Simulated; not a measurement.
**Run report: CoO, single-point calculation (part 1 of 2)**

- system: CoO (R-3m, 2 atoms in the cell)
- method: DFT PBE+U, scalar-relativistic, plane waves, PAW, Ueff = 3.32 eV on Co d, spin-polarised

The structure derives from a Materials Project entry. Figures and captions count atoms from 1; the log counts them from 0 in places.

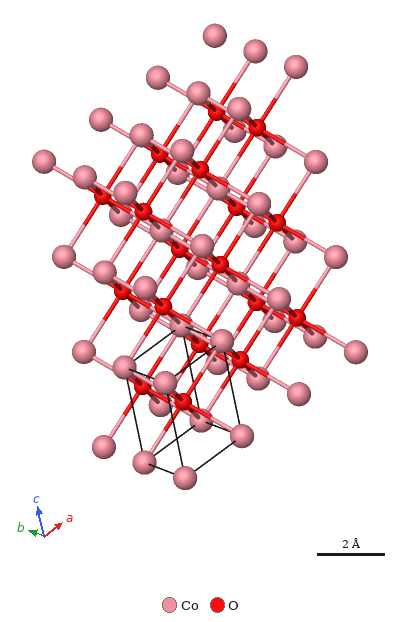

The structure (ball-and-stick view of the cell of the calculation, repeated 3 × 2 × 3, seen slightly off an axis). Near neighbours in the crystal (not all of them lie inside the picture): Co has 6 O at 2.16 Å; O has 6 Co at 2.16 Å.

Summary:

```json
{"quantity": "outcome", "value": "converged"}
{"quantity": "space group (tolerance 0.01 Å)", "value": "R-3m (166)"}
{"quantity": "electrons treated", "value": "23"}
{"quantity": "free energy", "value": "−5691.4166 eV"}
{"quantity": "Fermi energy", "value": "13.138 eV"}
{"quantity": "gap on the k-point mesh", "value": "1.17 eV"}
{"quantity": "net moment of the cell", "value": "3.00 μB"}
{"quantity": "integrated absolute moment", "value": "3.01 μB"}
{"quantity": "pressure", "value": "0.03 GPa"}
{"quantity": "largest force (length of the vector)", "value": "under 0.001 eV/Å"}
{"quantity": "hardware", "value": "1 thread of Intel Xeon @ 2.50GHz (Skylake/Cascade Lake), 32 GiB of memory available, shared host"}
{"quantity": "wall time", "value": "2.2 min"}
{"quantity": "peak memory", "value": "1.3 GiB"}
```

The electronic state found may not be the lowest one. The program warns: a screening estimate came out negative during mixing.

Input:
```yaml
crystal:
  lattice:
    - [1.5367472018, 0.8872414107, 2.4735053781]
    - [-1.5367472018, 0.8872414107, 2.4735053781]
    - [0.0, -1.7744828213, 2.4735053781]
  atoms:
    - { symbol: Co, position: [0.0, 0.0, 0.0], spin: 2.88 }
    - { symbol: O, position: [0.5, 0.5, 0.5], spin: 0.24 }
basis:
  ecutwfc: 420
kpoints:
  mp_grid: { grid: [12, 12, 12] }
hamiltonian:
  xc: pbe
  hubbard: { sites: [{ species: Co, l: d, u_eff: 3.32 }] }
scf:
  occupations: { method: gaussian, width: 0.05 }
output:
  forces: true
  stress: true
  eigenvalues: true
  populations: true
  write_density: true
  write_potential: true
  elf: true
  volumetric_format: npy
magnetization:
  spin_polarized: true
```

Command:
```bash
dft run input.yaml --threads 1 --pin off --max-ram 2560MiB --backend cpu --events-out ev --progress --plain --runs-dir out
```

Log:
```
Co: projections on atomic orbitals take those of the free atom [Ne] 3s2 3p6 3d7 4s2, of charge +0.00 (hamiltonian.pseudopotentials.projection_atoms); the dataset's partial waves leave at most 1.4e-6 of an orbital's norm unspanned inside its sphere
O: projections on atomic orbitals take those of the free atom [He] 2s2 2p4, of charge +0.00 (hamiltonian.pseudopotentials.projection_atoms); the dataset's partial waves leave at most 1.9e-8 of an orbital's norm unspanned inside its sphere
Engine: dft, x86_64-unknown-linux-gnu
Pseudopotentials: kind: paw
Pseudopotential: Co, paw, valence charge 17, recommended cutoff 420 eV (normal), Co.paw
Pseudopotential: O, paw, valence charge 6, recommended cutoff 420 eV (normal), O.paw
Functional definition: PBE
  parameter kappa = 0.804
  parameter beta = 0.06672455060314922
  exchange = pbe_x(kappa = kappa, mu = beta*pi^2/3)
  correlation = pbe_c(beta = beta)
Crystal: 2 atoms, lattice volume = 20.235 Å³
Basis set: ecut = 420 eV, 399 PW (Γ), exchange–correlation on 48×48×48 points (8 copies of the dense FFT grid, shifted against one another)
Bands: 18, of which v1, the nominal top of the filled ones, is band 12 counted from 1 (11 counted from 0)
Symmetry: 12 space group operations
Space group: R-3m (ITA 166), of the structure as read, at distance tolerance 2.7e-5 Å
Magnetic group: BNS 166.97 (UNI 1327), of the structure as read, at distance tolerance 2.7e-5 Å
k-points: 189 of 1728
Non-local potential: Co, projectors of the file, l = 0: 3, l = 1: 2, l = 2: 3, l = 3: 1
Non-local potential: O, projectors of the file, l = 0: 2, l = 1: 2, l = 2: 1
PAW form: soft (Blöchl's): semilocal exchange-correlation on the pseudo side does not see the compensation charge
PAW one-centre angular grid: Co, 590 points (default); XC on 64 Gauss nodes
PAW one-centre angular grid: O, 110 points (default); XC on 64 Gauss nodes
Initial density: superposition of atomic densities (chi_scale 0.1, normalization cell, long waves kept (reshape's long-wave potential 0.00 eV rms))
Starting moments: Σ|m| = 3.12 μB on 2 of 2 sites
Initial wavefunctions: pseudopotential atomic-orbital guess
Functional: x = pbe(κ = 0.804, μ = 0.2195149727645171), c = pbe(β = 0.06672455060314922)
SCF iter   1: F=—  HF=-5692.193153 eV  |F-HF|=—  |Δ(HF+E_count)|=         —  Δρ=3.65e-1 (↑1.22e-1 ↓3.65e-1)  dr2=3.49e1  dr2_m=4.00e0  M=1.522 μB ∫|m|=1.522 μB  β_m=0.30  ethr=3.10e-3  ⟨swp⟩=5.6  Hψ=29402  notcnv=0
preconditioner: auto → none  [metal: Δε(μ)=0.003 eV  Ē_g=15.953 eV  σ=0.050 eV  W_gap=0.03  n_scr=8 (ndim 8)  ℏωp=32.0 eV  f_vac=0.000  D(μ)=4.79/eV (n_scr^D=112)  sad-step TF]
SCF iter   2: F=—  HF=-5690.295016 eV  |F-HF|=—  |Δ(HF+E_count)|=    1.90e0  Δρ=1.36e-1 (↑5.65e-2 ↓1.36e-1)  dr2=2.49e0  dr2_m=8.70e-1  M=3.001 μB ∫|m|=3.004 μB  β_m=0.30  ethr=3.10e-3  ⟨swp⟩=3.0  Hψ=18019  notcnv=0  defer=464
SCF iter   3: F=—  HF=-5690.168126 eV  |F-HF|=—  |Δ(HF+E_count)|=   1.27e-1  Δρ=8.02e-2 (↑3.28e-2 ↓8.02e-2)  dr2=5.39e-1  dr2_m=4.10e-1  M=3.000 μB ∫|m|=3.002 μB  β_m=1.00  ethr=3.10e-3  ⟨swp⟩=2.4  Hψ=14649  notcnv=0  defer=448
SCF iter   4: F=—  HF=-5690.226906 eV  |F-HF|=—  |Δ(HF+E_count)|=   5.88e-2  Δρ=1.29e-2 (↑9.08e-3 ↓1.29e-2)  dr2=1.79e-2  dr2_m=4.20e-3  M=3.000 μB ∫|m|=3.009 μB  β_m=0.30  ethr=2.34e-3  ⟨swp⟩=2.4  Hψ=15602  notcnv=0  defer=466
SCF iter   5: F=—  HF=-5690.398511 eV  |F-HF|=—  |Δ(HF+E_count)|=   1.72e-1  Δρ=1.11e-2 (↑6.52e-3 ↓1.11e-2)  dr2=4.20e-2  dr2_m=2.46e-3  M=3.000 μB ∫|m|=3.013 μB  β_m=1.00  ethr=7.79e-5  ⟨swp⟩=2.0  Hψ=12889  notcnv=0  defer=466
SCF iter   6: F=—  HF=-5690.467340 eV  |F-HF|=—  |Δ(HF+E_count)|=   6.88e-2  Δρ=4.83e-3 (↑4.75e-3 ↓4.83e-3)  dr2=1.62e-2  dr2_m=8.55e-5  M=3.000 μB ∫|m|=3.016 μB  β_m=1.00  ethr=7.79e-5  ⟨swp⟩=2.5  Hψ=11388  notcnv=0  defer=466
SCF iter   7: F=—  HF=-5690.507347 eV  |F-HF|=—  |Δ(HF+E_count)|=   4.00e-2  Δρ=5.45e-3 (↑9.31e-4 ↓5.45e-3)  dr2=6.49e-3  dr2_m=1.01e-3  M=2.992 μB ∫|m|=3.007 μB  β_m=0.30  ethr=7.05e-5  ⟨swp⟩=2.0  Hψ=11197  notcnv=0  defer=466
SCF iter   8: F=—  HF=-5690.529032 eV  |F-HF|=—  |Δ(HF+E_count)|=   2.17e-2  Δρ=1.51e-3 (↑5.54e-4 ↓1.51e-3)  dr2=1.23e-4  dr2_m=1.23e-4  M=2.997 μB ∫|m|=3.013 μB  β_m=0.30  ethr=2.82e-5  ⟨swp⟩=1.6  Hψ=7132  notcnv=0  defer=466
SCF iter   9: F=—  HF=-5690.541287 eV  |F-HF|=—  |Δ(HF+E_count)|=   1.23e-2  Δρ=3.33e-3 (↑5.19e-4 ↓3.33e-3)  dr2=7.96e-4  dr2_m=4.53e-4  M=2.992 μB ∫|m|=3.009 μB  β_m=0.30  ethr=5.35e-7  ⟨swp⟩=2.0  Hψ=10768  notcnv=0  defer=466
Mixer restart at iter 9: flushing history
spin-set hold released at iteration 9 (site moments contracting): the magnetisation degrees of freedom join the quasi-Newton model from the next iteration; the mixer history was flushed
SCF iter  10: F=—  HF=-5690.548673 eV  |F-HF|=—  |Δ(HF+E_count)|=   7.39e-3  Δρ=5.73e-3 (↑3.48e-4 ↓5.73e-3)  dr2=1.38e-3  dr2_m=1.52e-3  M=2.993 μB ∫|m|=3.010 μB  β_m=0.65  ethr=5.35e-7  ⟨swp⟩=2.0  Hψ=11246  notcnv=0  defer=466
SCF iter  11: F=—  HF=-5690.562765 eV  |F-HF|=—  |Δ(HF+E_count)|=   1.41e-2  Δρ=1.54e-2 (↑7.08e-4 ↓1.54e-2)  dr2=8.99e-3  dr2_m=1.13e-2  M=2.984 μB ∫|m|=3.001 μB  β_m=0.80  ethr=5.35e-7  ⟨swp⟩=2.0  Hψ=11060  notcnv=0  defer=466  recentre
SCF iter  12: F=—  HF=-5690.568469 eV  |F-HF|=—  |Δ(HF+E_count)|=   5.70e-3  Δρ=2.08e-2 (↑7.62e-3 ↓2.08e-2)  dr2=6.86e-2  dr2_m=2.04e-2  M=2.907 μB ∫|m|=2.925 μB  β_m=0.47  ethr=5.35e-7  ⟨swp⟩=2.8  Hψ=14579  notcnv=0  defer=466
SCF iter  13: F=—  HF=-5690.589303 eV  |F-HF|=—  |Δ(HF+E_count)|=   2.08e-2  Δρ=2.98e-2 (↑2.08e-3 ↓2.98e-2)  dr2=3.54e-2  dr2_m=4.22e-2  M=2.962 μB ∫|m|=2.979 μB  β_m=0.27  ethr=5.35e-7  ⟨swp⟩=2.5  Hψ=15718  notcnv=0  defer=466
SCF iter  14: F=—  HF=-5690.562765 eV  |F-HF|=—  |Δ(HF+E_count)|=   2.65e-2  Δρ=1.42e-2 (↑7.31e-4 ↓1.42e-2)  dr2=7.58e-3  dr2_m=9.57e-3  M=2.979 μB ∫|m|=2.997 μB  β_m=0.75  ethr=5.35e-7  ⟨swp⟩=2.0  Hψ=11630  notcnv=0  defer=466
SCF iter  15: F=—  HF=-5690.554766 eV  |F-HF|=—  |Δ(HF+E_count)|=   8.00e-3  Δρ=1.21e-3 (↑1.20e-3 ↓1.21e-3)  dr2=2.27e-4  dr2_m=1.52e-4  M=2.977 μB ∫|m|=2.995 μB  β_m=0.69  ethr=5.35e-7  ⟨swp⟩=2.0  Hψ=11363  notcnv=0  defer=466
SCF iter  16: F=—  HF=-5690.554695 eV  |F-HF|=—  |Δ(HF+E_count)|=   7.08e-5  Δρ=6.23e-4 (↑3.82e-4 ↓6.23e-4)  dr2=2.69e-5  dr2_m=3.90e-5  M=2.977 μB ∫|m|=2.995 μB  β_m=0.84  ethr=5.35e-7  ⟨swp⟩=2.2  Hψ=10189  notcnv=0  defer=466
SCF iter  17: F=—  HF=-5690.554738 eV  |F-HF|=—  |Δ(HF+E_count)|=   4.22e-5  Δρ=6.94e-4 (↑3.37e-4 ↓6.94e-4)  dr2=3.95e-5  dr2_m=3.10e-5  M=2.975 μB ∫|m|=2.993 μB  β_m=0.92  ethr=1.17e-7  ⟨swp⟩=2.0  Hψ=8756  notcnv=0  defer=466
SCF iter  18: F=—  HF=-5690.554719 eV  |F-HF|=—  |Δ(HF+E_count)|=   1.88e-5  Δρ=3.49e-4 (↑5.85e-5 ↓3.49e-4)  dr2=8.74e-6  dr2_m=5.82e-6  M=2.975 μB ∫|m|=2.992 μB  β_m=0.96  ethr=1.17e-7  ⟨swp⟩=1.7  Hψ=7478  notcnv=0  defer=466
SCF iter  19: F=—  HF=-5690.554713 eV  |F-HF|=—  |Δ(HF+E_count)|=   5.44e-6  Δρ=6.00e-5 (↑2.16e-5 ↓6.00e-5)  dr2=6.35e-7  dr2_m=1.96e-7  M=2.975 μB ∫|m|=2.992 μB  β_m=0.98  ethr=3.80e-8  ⟨swp⟩=1.0  Hψ=6338  notcnv=0  defer=466
SCF iter  20: F=-5690.554713 eV  HF=-5690.554713 eV  |F-HF|=1.44e-8  |Δ(HF+E_count)|=   5.92e-8  Δρ=1.65e-5 (↑6.71e-6 ↓1.65e-5)  dr2=3.73e-8  dr2_m=1.65e-8  M=2.975 μB ∫|m|=2.992 μB  ethr=4.35e-10  ⟨swp⟩=11.1  Hψ=42718  notcnv=0
SCF 1 converged in 20 iterations: F = -5690.554713 eV  dr2 = 3.73e-8
  greatest PAW one-centre occupation: 1.004 electrons in one spin orbital (limit 2), on the Co atom at site 0 (counted from 0), in its partial waves of l = 1
Following the negative reading down, search 1: the free energy F (with its fill's electron-count term) along its direction. At the converged state itself: F - F(close) = +9.095e-13 eV
  point 1 (+, 4.0e-4 eV away): F - F(close) = -2.105e-3 eV
  point 2 (+, 1.6e-3 eV away): F - F(close) = -7.979e-3 eV
  point 3 (+, 6.4e-3 eV away): F - F(close) = -2.821e-2 eV
  point 4 (+, 2.6e-2 eV away): F - F(close) = -8.330e-2 eV
  point 5 (+, 1.0e-1 eV away): F - F(close) = -1.538e-1 eV
  point 6 (+, 4.1e-1 eV away): F - F(close) = -1.756e-1 eV
  point 7 (+, 1.6e0 eV away): F - F(close) = -1.586e-1 eV
  point 8 (-, 2.6e-2 eV away): F - F(close) = -1.917e-1 eV
  point 9 (-, 1.0e-1 eV away): F - F(close) = -4.810e-1 eV
  point 10 (-, 4.1e-1 eV away): F - F(close) = -7.026e-1 eV
  point 11 (-, 1.6e0 eV away): F - F(close) = -8.185e-1 eV
  point 12 (-, 6.6e0 eV away): F - F(close) = -8.065e-1 eV
Initial density: handed on by an earlier stage of this run
Starting moments: Σ|m| = 3.12 μB on 2 of 2 sites; this step starts from the density that it was given
Initial wavefunctions: those handed on with the density
iter 1 solved again at ethr=5.45e-5 eV; its pass at ethr=3.10e-3 eV (dr2=1.25e-2 eV) is discarded
```
